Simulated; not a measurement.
# ²⁵Mg MAS NMR of MgCO₃ at two fields

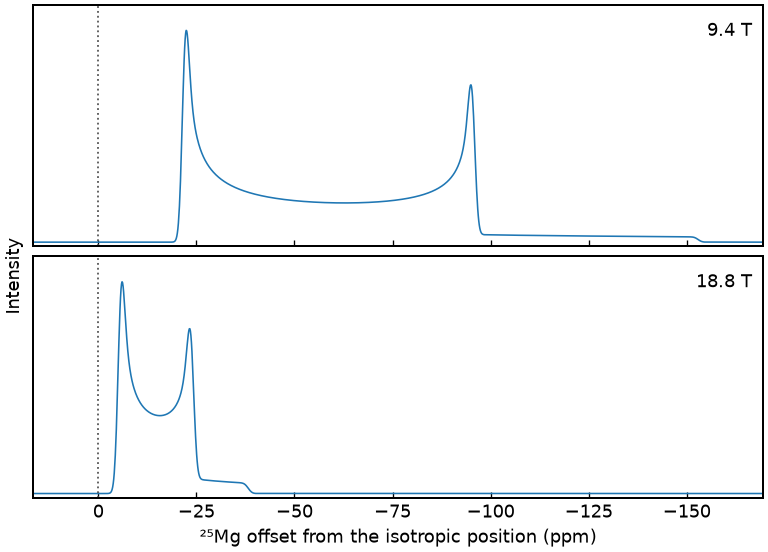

Magnesite (MgCO₃) in the trigonal space group R3̄c. The field gradients at the nuclei come from a PBEsol calculation by the program. ²⁵Mg has spin 5/2. Drawn is its central transition under fast spinning, to second order in the quadrupolar coupling, with 1.8 ppm of broadening; dotted lines mark the isotropic shift.

| site | neighbours | atoms in the computed cell | C_Q (MHz) | η |
| --- | --- | --- | --- | --- |
| Mg | six O at 2.10 Å | 2 | 2.48 | 0.00 |

The steps and horns of the line aren't separate sites; they belong to crystallites turned differently against the field. The second-order effect pulls the line to the right of its isotropic position, the centre of gravity of Mg by 61.2 ppm at 9.4 T and by 15.3 ppm at 18.8 T. In ppm it falls with the square of the field, so the width shrinks by the same factor, 4.0.

Run time: 2.4 s on 4 threads of Arm Neoverse V1, shared host (SCF and fields at the nuclei, PBEsol, MgCO3, 10 atoms, k-mesh 5×5×5, cutoff 420 eV).
